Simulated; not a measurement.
## Single-point calculation, with input and output: CaSe

- system: CaSe (2 atoms in the cell)
- method: DFT, LDA, plane waves, PAW, no spin polarisation

The structure derives from an entry of the Crystallography Open Database. The geometry comes from this level: r2SCAN. It belongs to a series of runs on one base structure; here: drawn settings.

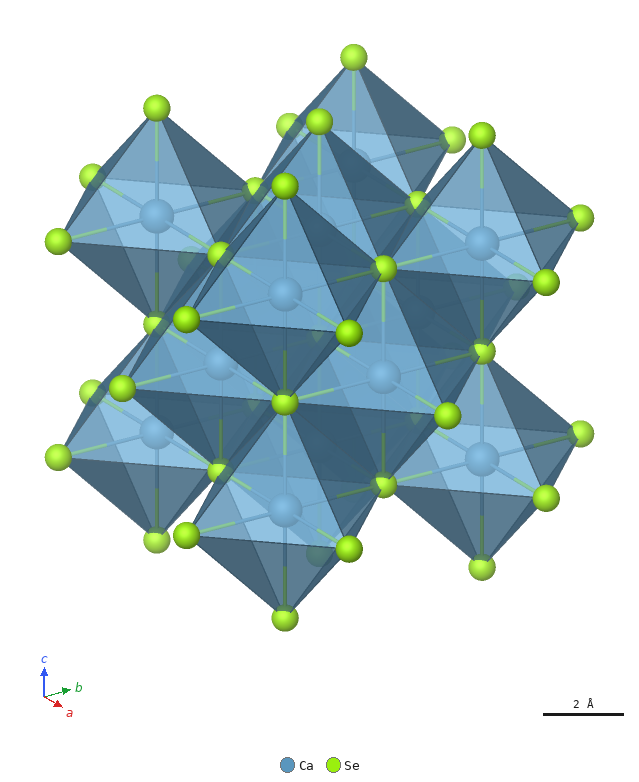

Fig. 1: The input geometry (polyhedral view of the cell 4 times as large as that of the calculation, set on its symmetry axes, seen at an oblique angle; polyhedra are completed across the faces of the cell).

The input:
```yaml
crystal:
  lattice:
    - [0.0, 2.9675306017, 2.9675306017]
    - [2.9675306017, 0.0, 2.9675306017]
    - [2.9675306017, 2.9675306017, 0.0]
  atoms:
    - { symbol: Ca, position: [0.0, 0.0, 0.0] }
    - { symbol: Se, position: [0.5, 0.5, 0.5] }
kpoints:
  mp_grid: { grid: [10, 10, 10] }
hamiltonian:
  xc: lda
scf:
  occupations: { method: fixed }
output:
  optics:
    e_range: [0, 10]
    de: 0.1
    sigma: 0.05
    scissors: 2.5
    scheme: fermi_dirac
    bands: scf
```

Machine: 4 threads of Arm Neoverse N1, 16 GiB of memory available, shared host.

Launched with:
```bash
dft run input.yaml --threads 4 --pin off --max-ram 3686MiB --backend cpu --events-out ev --progress --plain --runs-dir out
```

The program's output:
```
Engine: dft, aarch64-unknown-linux-gnu
Pseudopotentials: kind: paw
Pseudopotential: Ca, paw, valence charge 10, recommended cutoff 420 eV (normal), Ca.paw
Pseudopotential: Se, paw, valence charge 16, recommended cutoff 420 eV (normal), Se.paw
Functional definition: SPW92
  exchange = slater_x
  correlation = pw_c
Crystal: 2 atoms, lattice volume = 52.266 Å³
Basis set: ecut = 420 eV, 965 PW (Γ)
Bands: 17, of which v1, the nominal top of the filled ones, is band 13 counted from 1 (12 counted from 0)
Symmetry: 48 space group operations
Space group: Fm-3m (ITA 225), of the structure as read, at distance tolerance 3.7e-5 Å
k-points: 47 of 1000
Non-local potential: Ca, projectors of the file, l = 0: 3, l = 1: 2, l = 2: 2
Non-local potential: Se, projectors of the file, l = 0: 2, l = 1: 2, l = 2: 3, l = 3: 1
PAW form: soft (Blöchl's): semilocal exchange-correlation on the pseudo side does not see the compensation charge
PAW frozen core: Ca, regenerated for the run's functional, and the local potential with it (the file was generated under x = pbe(κ = 0.804, μ = 0.2195149727645171), c = pbe(β = 0.06672455060314922))
PAW frozen core: Se, regenerated for the run's functional, and the local potential with it (the file was generated under x = pbe(κ = 0.804, μ = 0.2195149727645171), c = pbe(β = 0.06672455060314922))
PAW one-centre angular grid: Ca, 110 points (default); XC on 64 Gauss nodes
PAW one-centre angular grid: Se, 590 points (default); XC on 64 Gauss nodes
Initial density: superposition of atomic densities (neutral atoms: chi_scale 0, normalization atom), corrected by the library's trained network
Initial wavefunctions: pseudopotential atomic-orbital guess
Functional: x = slater, c = lda
SCF iter   1: F=—  HF=-7160.048818 eV  |F-HF|=—  |Δ(HF+E_count)|=         —  Δρ=4.71e-3  dr2=6.26e-3  ethr=1.77e-3  ⟨swp⟩=4.1  Hψ=3883  notcnv=0  defer=17
preconditioner: auto → none  [insulator: Δε(μ)=1.885 eV  Ē_g=8.753 eV  n_scr=14 (ndim 8)  ℏωp=14.5 eV  f_vac=0.002  ε∞_Penn≈3.8]
SCF iter   2: F=—  HF=-7160.047393 eV  |F-HF|=—  |Δ(HF+E_count)|=   1.42e-3  Δρ=2.25e-3  dr2=1.29e-3  ethr=2.41e-5  ⟨swp⟩=2.9  Hψ=1637  notcnv=0  defer=89
SCF iter   3: F=—  HF=-7160.047302 eV  |F-HF|=—  |Δ(HF+E_count)|=   9.09e-5  Δρ=5.56e-4  dr2=1.79e-4  ethr=4.95e-6  ⟨swp⟩=2.2  Hψ=1048  notcnv=0  defer=88
SCF iter   4: F=—  HF=-7160.047239 eV  |F-HF|=—  |Δ(HF+E_count)|=   6.32e-5  Δρ=1.24e-4  dr2=7.02e-6  ethr=6.89e-7  ⟨swp⟩=2.1  Hψ=1234  notcnv=0  defer=88
SCF iter   5: F=—  HF=-7160.047237 eV  |F-HF|=—  |Δ(HF+E_count)|=   2.01e-6  Δρ=1.91e-5  dr2=1.11e-7  ethr=2.70e-8  ⟨swp⟩=2.0  Hψ=1410  notcnv=0  defer=8
SCF iter   6: F=—  HF=-7160.047237 eV  |F-HF|=—  |Δ(HF+E_count)|=   6.56e-8  Δρ=5.84e-6  dr2=8.20e-9  ethr=4.26e-10  ⟨swp⟩=2.0  Hψ=1410  notcnv=0
SCF iter   7: F=—  HF=-7160.047237 eV  |F-HF|=—  |Δ(HF+E_count)|=   1.06e-9  Δρ=1.03e-6  dr2=2.45e-10  ethr=3.15e-11  ⟨swp⟩=2.0  Hψ=940  notcnv=0
SCF iter   8: F=-7160.047237 eV  HF=-7160.047237 eV  |F-HF|=0.00e0  |Δ(HF+E_count)|=  2.73e-11  Δρ=8.30e-8  dr2=1.74e-12  ethr=1.00e-12  ⟨swp⟩=2.2  Hψ=3410  notcnv=0
SCF 1 converged in 8 iterations: F = -7160.047237 eV  dr2 = 1.74e-12
  greatest PAW one-centre occupation: 1.000 electrons in one spin orbital (limit 2), on the Se atom at site 1 (counted from 0), in its partial waves of l = 2
Optics k sum: 0 of 47 k-points
Optics k sum: 3 of 47 k-points
Optics k sum: 5 of 47 k-points
Optics k sum: 8 of 47 k-points
Optics k sum: 10 of 47 k-points
Optics k sum: 12 of 47 k-points
Optics k sum: 15 of 47 k-points
Optics k sum: 17 of 47 k-points
Optics k sum: 19 of 47 k-points
Optics k sum: 22 of 47 k-points
Optics k sum: 24 of 47 k-points
Optics k sum: 26 of 47 k-points
Optics k sum: 29 of 47 k-points
Optics k sum: 31 of 47 k-points
Optics k sum: 33 of 47 k-points
Optics k sum: 36 of 47 k-points
Optics k sum: 38 of 47 k-points
Optics k sum: 40 of 47 k-points
Optics k sum: 43 of 47 k-points
Optics k sum: 45 of 47 k-points
Optics k sum: 47 of 47 k-points
Optics k sum: 0 of 47 k-points
Optics k sum: 3 of 47 k-points
Optics k sum: 5 of 47 k-points
Optics k sum: 8 of 47 k-points
Optics k sum: 10 of 47 k-points
Optics k sum: 12 of 47 k-points
Optics k sum: 15 of 47 k-points
Optics k sum: 17 of 47 k-points
Optics k sum: 19 of 47 k-points
Optics k sum: 22 of 47 k-points
Optics k sum: 24 of 47 k-points
Optics k sum: 26 of 47 k-points
Optics k sum: 29 of 47 k-points
Optics k sum: 31 of 47 k-points
Optics k sum: 33 of 47 k-points
Optics k sum: 36 of 47 k-points
Optics k sum: 38 of 47 k-points
Optics k sum: 40 of 47 k-points
Optics k sum: 43 of 47 k-points
Optics k sum: 45 of 47 k-points
Optics k sum: 47 of 47 k-points
NSCF: frozen V_eff on 1 k-points
NSCF: frozen V_eff on 1 k-points
SCF converged after 8 iterations
Free energy (F): -7160.047237 eV
Harris-Foulkes:  -7160.047237 eV  (|F-HF|=0.00e0)
Internal energy: -7160.047237 eV  (E = F + TS)
E sigma→0 (E₀):  -7160.047237 eV
Fermi energy:    6.693220 eV
--- Per-component energies (eV) ---
  E_band       = -521.814989
  E_kinetic    = 397.893643
  E_local      = -3227.884268  (includes V_loc(G=0)·N_el)
  E_nonlocal   = -523.242228
  E_hartree    = 1476.514993
  E_xc         = -240.131407
  E_vxc        = -270.234089  (∫ρ·V_xc dr)
  E_paw        = -2642.637269  (= ΣΔE_a)
  E_vpaw       = 148.622522  (= ΣTr[D̂ρ^β])
  E_aug_tail   = -0.000603  (compensation charges beyond the density's cutoff)
  E_ewald      = -2403.060627
  E_core_change = 2.500528  (= ΣΔE_core)
  E_smearing   = -0.000000  (= −TS)
  E_closure    = -0.000000  (closes the sum)
  Σ components = -7160.047237   (vs F -7160.047237, Δ=0.00e0)
--- Band table (eV; the first three rows and the last of 47) ---
  k-point 0: bands = ["-39.3836", "-39.3836", "-39.3782", "-39.3782", "-39.3782", "-32.7092", "-13.9424", "-13.9424", "-13.9424", "-5.1402", "6.6932", "6.6932", "6.6932", "9.7255", "10.2536", "10.2536", "10.2536"]
  k-point 1: bands = ["-39.3836", "-39.3836", "-39.3782", "-39.3782", "-39.3782", "-32.7086", "-13.9537", "-13.9431", "-13.9431", "-5.0814", "6.1415", "6.5311", "6.5311", "10.0651", "10.3926", "10.3926", "10.5396"]
  k-point 2: bands = ["-39.3836", "-39.3836", "-39.3782", "-39.3782", "-39.3782", "-32.7069", "-13.9829", "-13.9450", "-13.9450", "-4.9223", "5.1432", "6.1760", "6.1760", "10.1702", "10.7414", "10.7414", "11.6632"]
  k-point 46: bands = ["-39.3837", "-39.3836", "-39.3782", "-39.3781", "-39.3781", "-32.6999", "-14.0083", "-13.9929", "-13.9815", "-4.4997", "4.5182", "4.9427", "5.0714", "10.3030", "11.5391", "11.7382", "12.2915"]
```

File optics_head.txt:
```
# E[eV]	eps2_xx	eps2_yy	eps2_zz	eps2_xy	eps2_xz	eps2_yz	eps1_xx	eps1_yy	eps1_zz	eps1_xy	eps1_xz	eps1_yz	loss_summed_bands_xx	loss_summed_bands_yy	loss_summed_bands_zz
# format = dft-optics/6
# eps_inf(xx yy zz) = 3.782865 3.782865 3.782865
# eps_inf_bands = summed_by_request
# eps_inf_summed_bands(xx yy zz) = 3.782865 3.782865 3.782865
# k_sum = mesh_cells
# eps2_relative_error = 0.0031
# eps_inf_relative_error = 0.0037
# f_sum_n_eff(xx yy zz) = 6.862623 6.862623 6.862623 of n_electrons = 26.000000
# f_sum_n_eff_momentum_only(xx yy zz) = 6.633704 6.633704 6.633704
# loss_f_sum_n_eff(xx yy zz) = 9.054285 9.054285 9.054285
# perfect_screening_sum(xx yy zz) = 0.735650 0.735650 0.735650
# perfect_screening_sum_on_rows(xx yy zz) = 0.084860 0.084860 0.084860
# the maxima of the summed bands' own loss function (the loss_summed_bands columns) are measured between the rows too: peak_sampling_summed_bands says what part of their heights the rows count for, and missed_extrema_summed_bands lists those of which they count for under four fifths, the half width
# peak_sampling_summed_bands_xx(least_part_sampled least_sampled_at_ev n_extrema n_missed) = 9.971452e-1 8.22011837902151 6 0
# peak_sampling_summed_bands_yy(least_part_sampled least_sampled_at_ev n_extrema n_missed) = 9.971452e-1 8.220118379021512 6 0
# peak_sampling_summed_bands_zz(least_part_sampled least_sampled_at_ev n_extrema n_missed) = 9.971452e-1 8.220118379021509 6 0
# n_bands = 17
# the loss_summed_bands columns' heights are not shown to be converged in n_bands (the SCF's count)
# valid_up_to_ev = 5.560344
# loss_band_truncation_warned_of = loss_summed_bands_xx loss_summed_bands_yy loss_summed_bands_zz
# least_direct_gap_ev = 2.835617e0 at k(fractional) = 0.000000 -0.500000 -0.500000, k_point = 30, channel = 0, bands = 12 13 (counted from 0)
# evaluated_top_ev = 55.900000
# all_electron_strengths = true
```

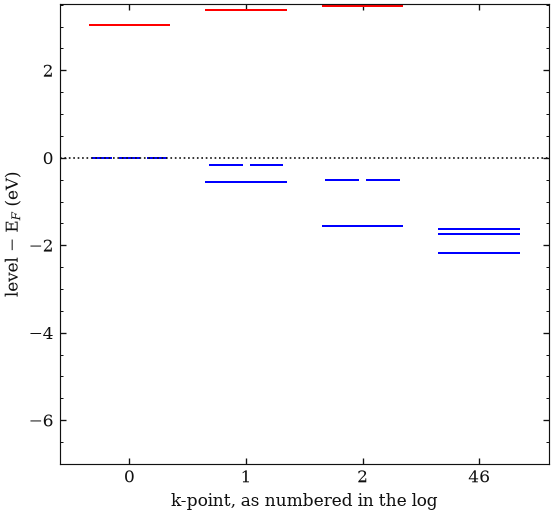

Fig. 2: Kohn–Sham levels near the Fermi level (dotted) at the few k-points that the log prints; levels within 0.02 eV of each other stand side by side. Among these points the highest filled and lowest empty levels are 3.03 eV apart; the gap on the full mesh, 1.90 eV, has an edge at a point that isn't printed.

Results in brief:

```csv
quantity,value
outcome,converged
space group (tolerance 0.01 Å),Fm-3m (225)
electrons treated,26
free energy,−7160.0472 eV
Fermi energy,6.693 eV
gap on the k-point mesh,1.90 eV
wall time,8.2 s (CPU time 30 s)
peak memory,0.59 GiB
```

Notes:

Settings chosen away from the usual ones: drawn settings.
